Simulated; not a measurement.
## O_i (6-fold void) in Li3VO4 (Pmn2_1), charge +1

One charge state (+1) of a self-interstitial in Li3VO4 (Pmn2_1), run in a cell of 64 host atoms with 1 O put in.

Method: plane-wave PAW DFT, PBEsol; relaxation and single points of a defect supercell at fixed charge in a uniform background.

## (1) Starting point

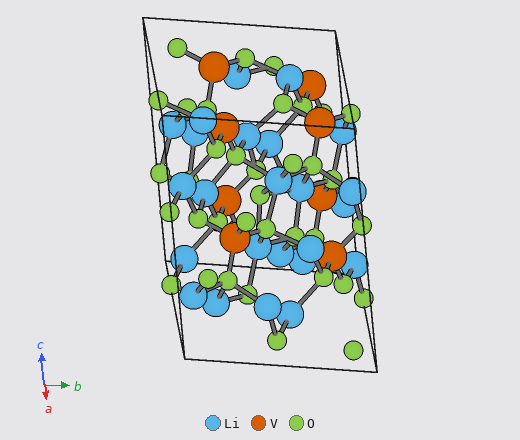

The cell as given, slightly off an axis (lithium blue, vanadium orange, oxygen green). Bonds to atoms that aren't drawn are left out. Some periodic images of atoms are drawn too.

The cell holds 65 atoms: 24 Li, 8 V and 33 O. Its edges and angles: a = 9.648 Å, b = 9.648 Å, c = 9.648 Å, α = 98.7°, β = 111.7°, γ = 118.7°. It derives from Li3VO4 (space group Pmn2_1). Nearest the centre at fractional (0.414, 0.165, 0.249): O65 at 0.00 Å, Li23 at 2.02 Å, O33 at 2.02 Å, O42 at 2.02 Å, Li5 at 2.03 Å, Li9 at 2.03 Å, O57 at 2.29 Å, O37 at 2.37 Å. The cell carries charge +1.

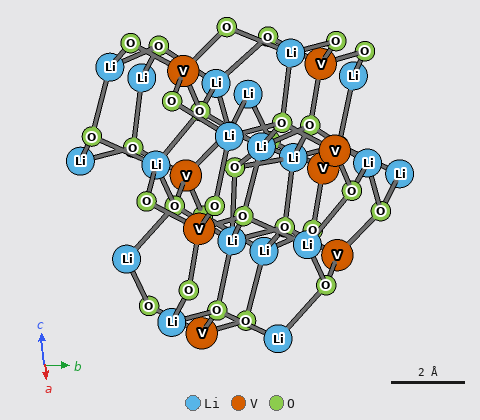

The atoms within 5 Å of the centre.

The host's dielectric constants go in as inputs: (3.25, 3.13, 3.33) for the electrons alone, (6.65, 6.29, 7.70) with the ions, from a response run on this crystal (DFPT, PBEsol) at that run's own cell.

The cell's shortest repeat is 9.6 Å.

The run is spin-polarised, with the moment locked to 1 μB.

## (2) Relaxing the atoms, PBEsol

Random displacements of about 0.05 Å break the site symmetry at the start, so that the relaxation can reach a distorted minimum if there is one. Forces are taken at one point at (¼, ¼, ¼). The cell holds 1 electron fewer than the neutral one, with a uniform background that keeps it neutral on the whole. The electron count is odd, so at least one spin is unpaired; this run locks the moment at 1 μB.

The input, qp1_M1.relax/input.yaml:

```yaml
crystal:
  lattice:
    - [-6.28601216, 5.41796067, 4.92165736]
    - [6.28601216, -5.41796067, 4.92165736]
    - [6.28601216, 5.41796067, -4.92165736]
  atoms:
    - { symbol: Li, position: [0.33914451, 0.12883353, 0.45779915] }
    - { symbol: Li, position: [0.33914451, 0.62883353, 0.95779915] }
    - { symbol: Li, position: [0.83914451, 0.12883353, 0.95779915] }
    - { symbol: Li, position: [0.83914451, 0.62883353, 0.45779915] }
    - { symbol: Li, position: [0.42103438, 0.38134536, 0.29220085] }
    - { symbol: Li, position: [0.42103438, 0.88134536, 0.79220085] }
    - { symbol: Li, position: [0.92103438, 0.38134536, 0.79220085] }
    - { symbol: Li, position: [0.92103438, 0.88134536, 0.29220085] }
    - { symbol: Li, position: [0.42103438, 0.12883353, 0.03968902] }
    - { symbol: Li, position: [0.42103438, 0.62883353, 0.53968902] }
    - { symbol: Li, position: [0.92103438, 0.12883353, 0.53968902] }
    - { symbol: Li, position: [0.92103438, 0.62883353, 0.03968902] }
    - { symbol: Li, position: [0.33914451, 0.38134536, 0.71031098] }
    - { symbol: Li, position: [0.33914451, 0.88134536, 0.21031098] }
    - { symbol: Li, position: [0.83914451, 0.38134536, 0.21031098] }
    - { symbol: Li, position: [0.83914451, 0.88134536, 0.71031098] }
    - { symbol: Li, position: [0.08861835, 0.25533765, 0.33328069] }
    - { symbol: Li, position: [0.08861835, 0.75533765, 0.83328069] }
    - { symbol: Li, position: [0.58861835, 0.25533765, 0.83328069] }
    - { symbol: Li, position: [0.58861835, 0.75533765, 0.33328069] }
    - { symbol: Li, position: [0.17205696, 0.25533765, 0.91671931] }
    - { symbol: Li, position: [0.17205696, 0.75533765, 0.41671931] }
    - { symbol: Li, position: [0.67205696, 0.25533765, 0.41671931] }
    - { symbol: Li, position: [0.67205696, 0.75533765, 0.91671931] }
    - { symbol: V, position: [0.08546854, 0.00052658, 0.08494196] }
    - { symbol: V, position: [0.08546854, 0.50052658, 0.58494196] }
    - { symbol: V, position: [0.58546854, 0.00052658, 0.58494196] }
    - { symbol: V, position: [0.58546854, 0.50052658, 0.08494196] }
    - { symbol: V, position: [0.16558462, 0.00052658, 0.66505804] }
    - { symbol: V, position: [0.16558462, 0.50052658, 0.16505804] }
    - { symbol: V, position: [0.66558462, 0.00052658, 0.16505804] }
    - { symbol: V, position: [0.66558462, 0.50052658, 0.66505804] }
    - { symbol: O, position: [0.21519257, 0.1676592, 0.27234663] }
    - { symbol: O, position: [0.21519257, 0.6676592, 0.77234663] }
    - { symbol: O, position: [0.71519257, 0.1676592, 0.77234663] }
    - { symbol: O, position: [0.71519257, 0.6676592, 0.27234663] }
    - { symbol: O, position: [0.41314872, 0.32682811, 0.08632061] }
    - { symbol: O, position: [0.41314872, 0.82682811, 0.58632061] }
    - { symbol: O, position: [0.91314872, 0.32682811, 0.58632061] }
    - { symbol: O, position: [0.91314872, 0.82682811, 0.08632061] }
    - { symbol: O, position: [0.21519257, 0.44284594, 0.54753337] }
    - { symbol: O, position: [0.21519257, 0.94284594, 0.04753337] }
    - { symbol: O, position: [0.71519257, 0.44284594, 0.04753337] }
    - { symbol: O, position: [0.71519257, 0.94284594, 0.54753337] }
    - { symbol: O, position: [0.14531257, 0.44284594, 0.97765337] }
    - { symbol: O, position: [0.14531257, 0.94284594, 0.47765337] }
    - { symbol: O, position: [0.64531257, 0.44284594, 0.47765337] }
    - { symbol: O, position: [0.64531257, 0.94284594, 0.97765337] }
    - { symbol: O, position: [0.14531257, 0.1676592, 0.70246663] }
    - { symbol: O, position: [0.14531257, 0.6676592, 0.20246663] }
    - { symbol: O, position: [0.64531257, 0.1676592, 0.20246663] }
    - { symbol: O, position: [0.64531257, 0.6676592, 0.70246663] }
    - { symbol: O, position: [0.37002561, 0.05452162, 0.81550399] }
    - { symbol: O, position: [0.37002561, 0.55452162, 0.31550399] }
    - { symbol: O, position: [0.87002561, 0.05452162, 0.31550399] }
    - { symbol: O, position: [0.87002561, 0.55452162, 0.81550399] }
    - { symbol: O, position: [0.48901763, 0.05452162, 0.43449601] }
    - { symbol: O, position: [0.48901763, 0.55452162, 0.93449601] }
    - { symbol: O, position: [0.98901763, 0.05452162, 0.93449601] }
    - { symbol: O, position: [0.98901763, 0.55452162, 0.43449601] }
    - { symbol: O, position: [0.49050749, 0.32682811, 0.66367939] }
    - { symbol: O, position: [0.49050749, 0.82682811, 0.16367939] }
    - { symbol: O, position: [0.99050749, 0.32682811, 0.16367939] }
    - { symbol: O, position: [0.99050749, 0.82682811, 0.66367939] }
    - { symbol: O, position: [0.414178, 0.165194, 0.248984] }
  host:
    repeats: [1, 1, 1]
    atoms:
      - { symbol: Li, position: [0.33914451, 0.12883353, 0.45779915] }
      - { symbol: Li, position: [0.33914451, 0.62883353, 0.95779915] }
      # ... 62 more atoms of the perfect host
total_charge: 1
basis:
  ecutwfc: 420
  xc_grid: 2
hamiltonian:
  xc: pbesol
kpoints:
  mp_grid: { grid: [1, 1, 1], shift: [0.25, 0.25, 0.25] }
magnetization:
  spin_polarized: true
  initial_magnetization: 1
  spin_locking: { lock_magnetization: hard }
scf:
  occupations: { method: fixed }
  max_iter: 60
output:
  forces: true
  charged_corrections:
    epsilon: [3.25, 3.13, 3.33]
    static_epsilon: [6.65, 6.29, 7.7]
    defect_position: [0.414178, 0.165194, 0.248984]
relax:
  f_tol: 0.02
  max_steps: 80
  random_displacement: { amplitude: 0.05, seed: 4527 }
checkpoint:
  write: "../qp1_M1.relax.run"
  compress: false
  write_wavefunctions: true
  write_every: 100000
```

Launch:

```bash
> dft run input.yaml --threads 4 --pin off --max-ram 7536MiB --backend cpu --events-out ev --progress --plain --runs-dir out
```

Numbers of over 12 decimals in the logs are rounded to 6 here.

Output:

```text
[... repeated set-up lines and file paths are left out, and long positions are rounded to six places ...]
Engine: dft, aarch64-unknown-linux-gnu
Pseudopotentials: kind: paw
Pseudopotential: Li, paw, valence charge 3, recommended cutoff 420 eV (normal), Li.paw
Pseudopotential: V, paw, valence charge 13, recommended cutoff 420 eV (normal), V.paw
Pseudopotential: O, paw, valence charge 6, recommended cutoff 420 eV (normal), O.paw
Functional definition: PBEsol
  exchange = pbesol_x
  correlation = pbesol_c
Crystal: 65 atoms, lattice volume = 670.475 Å³
Basis set: ecut = 420 eV, 13091 PW (Γ), exchange–correlation on 144×144×144 points (8 copies of the dense FFT grid, shifted against one another)
Bands: 252, of which v1, the nominal top of the filled ones, is band 187 counted from 1 (186 counted from 0)
Symmetry: 1 space group operations
k-points: 1
Non-local potential: Li, projectors of the file, l = 0: 3, l = 1: 2, l = 2: 1
Non-local potential: V, projectors of the file, l = 0: 3, l = 1: 2, l = 2: 3, l = 3: 1
Non-local potential: O, projectors of the file, l = 0: 2, l = 1: 2, l = 2: 1
PAW form: soft (Blöchl's): semilocal exchange-correlation on the pseudo side does not see the compensation charge
PAW frozen core: V, regenerated for the run's functional, and the local potential with it (the file was generated under x = pbe(κ = 0.804, μ = 0.219515), c = pbe(β = 0.066725))
PAW frozen core: O, regenerated for the run's functional, and the local potential with it (the file was generated under x = pbe(κ = 0.804, μ = 0.219515), c = pbe(β = 0.066725))
PAW one-centre angular grid: Li, 110 points (default); XC on 64 Gauss nodes
PAW one-centre angular grid: V, 590 points (default); XC on 64 Gauss nodes
PAW one-centre angular grid: O, 110 points (default); XC on 64 Gauss nodes
Initial density: superposition of atomic densities (chi_scale 0.1, normalization cell, long waves kept (reshape's long-wave potential 0.27 eV rms))
Starting moments: Σ|m| = 1 μB on 65 of 65 sites
Initial wavefunctions: pseudopotential atomic-orbital guess
Functional: x = pbesol(κ = 0.804, μ = 0.123457), c = pbesol(β = 0.046)
SCF iter   1: F=—  HF=-46554.146949 eV  |F-HF|=—  |Δ(HF+E_count)|=         —  Δρ=8.19e-2 (↑8.19e-2 ↓7.67e-2)  dr2=2.98e2  dr2_m=2.15e-1  M=1.000 μB ∫|m|=1.025 μB  β_m=0.30  ethr=3.10e-3  ⟨swp⟩=4.0  Hψ=1276  notcnv=0  defer=102
preconditioner: auto → Resta (q_TF=auto, 2.474 Å⁻¹)  ε∞=5.1  [insulator: Δε(μ)=0.025 eV  Ē_g=11.375 eV  n_scr=170 (ndim 8)  ℏωp=23.2 eV  f_vac=0.000  ε∞_Penn≈5.1]
spin=Collinear: Resta preconditioning applied to the charge; magnetization (m = ρ↑ − ρ↓) channel mixes plain (no charge-response kernel on spin).
SCF iter   2: F=—  HF=-46540.971846 eV  |F-HF|=—  |Δ(HF+E_count)|=    1.32e1  Δρ=5.65e-2 (↑5.52e-2 ↓5.65e-2)  dr2=1.09e2  dr2_m=3.63e-1  M=1.000 μB ∫|m|=1.053 μB  β_m=0.25  ethr=3.10e-3  ⟨swp⟩=3.0  Hψ=1165  notcnv=0  defer=126
SCF iter   3: F=—  HF=-46532.642776 eV  |F-HF|=—  |Δ(HF+E_count)|=    8.33e0  Δρ=2.83e-2 (↑2.81e-2 ↓2.83e-2)  dr2=1.81e1  dr2_m=6.24e-1  M=1.000 μB ∫|m|=1.065 μB  β_m=0.37  ethr=3.10e-3  ⟨swp⟩=3.0  Hψ=798  notcnv=0  defer=123
SCF iter   4: F=—  HF=-46530.641899 eV  |F-HF|=—  |Δ(HF+E_count)|=    2.00e0  Δρ=1.80e-2 (↑1.78e-2 ↓1.80e-2)  dr2=6.26e0  dr2_m=3.57e-1  M=1.000 μB ∫|m|=1.067 μB  β_m=0.43  ethr=3.10e-3  ⟨swp⟩=2.0  Hψ=830  notcnv=0  defer=124
SCF iter   5: F=—  HF=-46530.355065 eV  |F-HF|=—  |Δ(HF+E_count)|=   2.87e-1  Δρ=1.14e-2 (↑1.14e-2 ↓1.06e-2)  dr2=2.94e0  dr2_m=1.31e-1  M=1.000 μB ∫|m|=1.127 μB  β_m=0.47  ethr=1.68e-3  ⟨swp⟩=2.0  Hψ=792  notcnv=0  defer=123
SCF iter   6: F=—  HF=-46530.770614 eV  |F-HF|=—  |Δ(HF+E_count)|=   4.16e-1  Δρ=2.29e-2 (↑2.23e-2 ↓2.29e-2)  dr2=7.78e0  dr2_m=4.89e-2  M=1.000 μB ∫|m|=1.364 μB  β_m=0.43  ethr=7.90e-4  ⟨swp⟩=3.0  Hψ=652  notcnv=0  defer=127  recentre
SCF iter   7: F=—  HF=-46530.374638 eV  |F-HF|=—  |Δ(HF+E_count)|=   3.96e-1  Δρ=7.00e-3 (↑7.00e-3 ↓6.63e-3)  dr2=1.28e0  dr2_m=2.10e-2  M=1.000 μB ∫|m|=1.226 μB  β_m=0.39  ethr=7.90e-4  ⟨swp⟩=2.0  Hψ=717  notcnv=0  defer=122
SCF iter   8: F=—  HF=-46530.336520 eV  |F-HF|=—  |Δ(HF+E_count)|=   3.81e-2  Δρ=1.15e-2 (↑1.15e-2 ↓4.29e-3)  dr2=3.74e-1  dr2_m=3.19e-1  M=1.000 μB ∫|m|=1.924 μB  β_m=0.48  ethr=3.42e-4  ⟨swp⟩=2.0  Hψ=547  notcnv=0  defer=127
SCF iter   9: F=—  HF=-46530.449345 eV  |F-HF|=—  |Δ(HF+E_count)|=   1.13e-1  Δρ=1.02e-2 (↑1.02e-2 ↓3.87e-3)  dr2=4.50e-1  dr2_m=2.03e-1  M=1.000 μB ∫|m|=2.139 μB  β_m=0.74  ethr=1.00e-4  ⟨swp⟩=2.0  Hψ=751  notcnv=0  defer=127
SCF iter  10: F=—  HF=-46530.585257 eV  |F-HF|=—  |Δ(HF+E_count)|=   1.36e-1  Δρ=5.29e-3 (↑5.29e-3 ↓4.68e-3)  dr2=6.16e-1  dr2_m=6.86e-3  M=1.000 μB ∫|m|=2.265 μB  β_m=0.58  ethr=1.00e-4  ⟨swp⟩=3.0  Hψ=687  notcnv=0  defer=127
SCF iter  11: F=—  HF=-46530.504051 eV  |F-HF|=—  |Δ(HF+E_count)|=   8.12e-2  Δρ=1.88e-3 (↑1.55e-3 ↓1.88e-3)  dr2=4.22e-2  dr2_m=1.63e-3  M=1.000 μB ∫|m|=2.203 μB  β_m=0.52  ethr=1.00e-4  ⟨swp⟩=2.0  Hψ=821  notcnv=0  defer=127
SCF iter  12: F=—  HF=-46530.499438 eV  |F-HF|=—  |Δ(HF+E_count)|=   4.61e-3  Δρ=1.29e-3 (↑9.93e-4 ↓1.29e-3)  dr2=1.54e-2  dr2_m=1.07e-3  M=1.000 μB ∫|m|=2.190 μB  β_m=0.67  ethr=1.13e-5  ⟨swp⟩=2.0  Hψ=616  notcnv=0  defer=127
[...]
relax step  15: F+E_penalty+E_count = -46534.36017656 eV  Δ(F+E_penalty+E_count) = -6.727e-3 eV  max|allowed force component| = 8.396e-2 eV/Å  Δτ_max = 0.0247 Å  (9 SCF iters, dr2 threshold 3.94e-6 eV, accepted)
relax step  16: F+E_penalty+E_count = -46534.36563103 eV  Δ(F+E_penalty+E_count) = -5.454e-3 eV  max|allowed force component| = 1.343e-1 eV/Å  Δτ_max = 0.1437 Å  (11 SCF iters, dr2 threshold 7.88e-7 eV, accepted)
relax step  17: F+E_penalty+E_count = -46534.36996288 eV  Δ(F+E_penalty+E_count) = -4.332e-3 eV  max|allowed force component| = 2.141e-1 eV/Å  Δτ_max = 0.0141 Å  (8 SCF iters, dr2 threshold 2.02e-6 eV, accepted)
relax step  18: F+E_penalty+E_count = -46534.37150425 eV  Δ(F+E_penalty+E_count) = -1.541e-3 eV  max|allowed force component| = 1.014e-1 eV/Å  Δτ_max = 0.1979 Å  (9 SCF iters, dr2 threshold 4.58e-5 eV, accepted)
relax step  19: F+E_penalty+E_count = -46534.37619092 eV  Δ(F+E_penalty+E_count) = -4.687e-3 eV  max|allowed force component| = 4.285e-2 eV/Å  Δτ_max = 0.0518 Å  (9 SCF iters, dr2 threshold 2.31e-6 eV, accepted)
[...]
relax step  20: F+E_penalty+E_count = -46534.37713588 eV  Δ(F+E_penalty+E_count) = -9.450e-4 eV  max|allowed force component| = 1.736e-2 eV/Å  Δτ_max = 0.0156 Å  (10 SCF iters, accepted)
NSCF: frozen V_eff on 1 k-points
the band table was solved once a step of the walk had ended and its energy, with any forces and stress, was formed, with the checks that follow a solve (2107 applications of the Hamiltonian). They found nothing against the state; [...]
SCF converged after 10 iterations
Stability checked in part: among states of this total moment the steps that led to this state did not find it unstable. No probe was made; neither looks for a lower state of another moment (fixed_total_moment; see scf.lower_state_search)
Magnetization: 1.0000 μB (187.0000 up, 186.0000 down)
Absolute magnetization: 1.1352 μB (∫|ρ↑−ρ↓|, with the PAW one-centre terms)
Spin contamination: 0.0031 ħ² per cell (⟨S²⟩ above its minimum at these occupations)
Per-site moments (μB) at R_I (Å): [(2.4415749739912676e-5, 0.788807), (-4.09246182867198e-6, 0.798207), (6.105666468334089e-5, 0.791181), [... 62 left out ...]
Free energy (F): -46534.377136 eV
Harris-Foulkes:  -46534.377136 eV  (|F-HF|=1.89e-8)
Internal energy: -46534.377136 eV  (E = F + TS)
E sigma→0 (E₀):  -46534.377136 eV
Fermi energy:    3.295725 (↑ 3.216544, ↓ 3.295725) eV
--- Per-component energies (eV) ---
  E_band       = -4935.688138
  E_kinetic    = 8997.995703
  E_local      = -29367.476506  (includes V_loc(G=0)·N_el)
  E_nonlocal   = 407.947846
  E_hartree    = 11381.213430
  E_xc         = -3697.335289
  E_vxc        = -4736.890855  (∫ρ·V_xc dr)
  E_paw        = -14165.096765  (= ΣΔE_a)
  E_vpaw       = -2999.772973  (= ΣTr[D̂ρ^β])
  E_aug_tail   = 0.083359  (compensation charges beyond the density's cutoff)
  E_ewald      = -20094.070847
  E_core_change = 2.361934  (= ΣΔE_core)
  E_smearing   = -0.000000  (= −TS)
  E_closure    = 0.000000  (closes the sum)
  E_deformation_potential = 15.166494  (in the stress; not in F)
  Σ components = -46534.377136   (vs F -46534.377136, Δ=0.00e0)
--- Forces (eV/Å), atoms counted from 1 ---
  atom   1  Li     0.00194050     0.00177229     0.00103594
  atom   2  Li    -0.00198951     0.00002974    -0.00128880
  [... 2 atoms left out ...]
  atom   5  Li    -0.00487870     0.00249472     0.00501717
  [... 3 atoms left out ...]
  atom   9  Li     0.00269071    -0.00065461    -0.00123230
  [... 4 atoms left out ...]
  atom  14  Li    -0.00896026     0.00653773    -0.00098392
  [... 8 atoms left out ...]
  atom  23  Li     0.00054672    -0.00237652     0.00267971
  [... 9 atoms left out ...]
  atom  33  O      0.00862395     0.00381992    -0.00210759
  [... 3 atoms left out ...]
  atom  37  O      0.00244061    -0.00091149     0.00588538
  [... 4 atoms left out ...]
  atom  42  O     -0.00091846    -0.00188995     0.00509848
  [... 14 atoms left out ...]
  atom  57  O      0.00278466    -0.00601578     0.00132371
  [... 7 atoms left out ...]
  atom  65  O      0.00037975    -0.00151661     0.01157450
  max |Σ_I F_I| component: 1.16e-4 eV/Å
--- Charged-cell corrections in eV (Makov–Payne, q = +1.000 e, ε = [6.650, 6.290, 7.700]) ---
  F (periodic)     = -46534.377136  (uncorrected; the corrections below are reported, never added to it)
  E_corr1          = +0.345639  (monopole, q²α_M/2ε̄L, of the cell on which ε is isotropic)
  F Makov-Payne    = -46534.031497  (F + E_corr1; no measured alignment; for a localised charge, not one spread in a band: unchecked)
  no potential alignment in this run, which stands beside a crystal: run the host's input off dft write-host-input, and read the two finished runs by dft place-levels (neither reads a slab, a wire or a sheet, whose cell leaves a vacuum)
--- Band table (eV) ---
  k-point 0 ↑: bands = ["-60.2633", "-59.5835", "-59.5833", "-59.5809", [... 244 left out ...] "13.8832", "13.9002", "13.9386", "14.0151"]
  k-point 0 ↓: bands = ["-60.2845", "-59.5880", "-59.5846", "-59.5832", [... 244 left out ...] "13.8890", "13.9078", "13.9501", "14.0245"]
--- Relaxed structure (20 steps of the walk, 18 accepted, 0 SCFs on fresh bases) ---
  F+E_penalty+E_count = -46534.37713588 eV   max|allowed force component| = 1.736e-2 eV/Å
  atoms:
    - { symbol: Li, position: [0.339081, 0.128434, 0.463276] }
    - { symbol: Li, position: [0.342972, 0.635185, 0.962586] }
    [... 2 atoms left out ...]
    - { symbol: Li, position: [0.423572, 0.387496, 0.295996] }
    [... 3 atoms left out ...]
    - { symbol: Li, position: [0.495659, 0.194475, 0.041498] }
    [... 4 atoms left out ...]
    - { symbol: Li, position: [0.352796, 0.869622, 0.234286] }
    [... 8 atoms left out ...]
    - { symbol: Li, position: [0.675578, 0.259266, 0.420868] }
    [... 9 atoms left out ...]
    - { symbol: O, position: [0.207227, 0.163572, 0.273874] }
    [... 3 atoms left out ...]
    - { symbol: O, position: [0.415287, 0.341271, 0.090580] }
    [... 4 atoms left out ...]
    - { symbol: O, position: [0.173078, 0.870765, 0.032131] }
    [... 14 atoms left out ...]
    - { symbol: O, position: [0.489329, 0.056889, 0.437732] }
    [... 7 atoms left out ...]
    - { symbol: O, position: [0.288570, 0.039511, 0.067727] }
```

The job ended after 6 min (4 threads of Arm Neoverse V2, shared host; peak memory 2.2 GiB; 23 min of CPU time).

(Part 1 of 2 ends here.)

[Logs are printed without paths, hosts, clocks, repeated set-up lines and the standing remarks that a program may print on its own settings, such as how far it seeks lower states.]

[Hosts, paths, dates, database ids (printed as entryN), source tags and the programs' standing remarks are cut or masked in the printed files.]

[A defect's name tells the site on which it was built; relaxed atoms can leave that site.]

[For some hosts the program warned that the k-mesh of the response run may be too coarse for force constants and the static dielectric constant; such warnings are not shown here.]
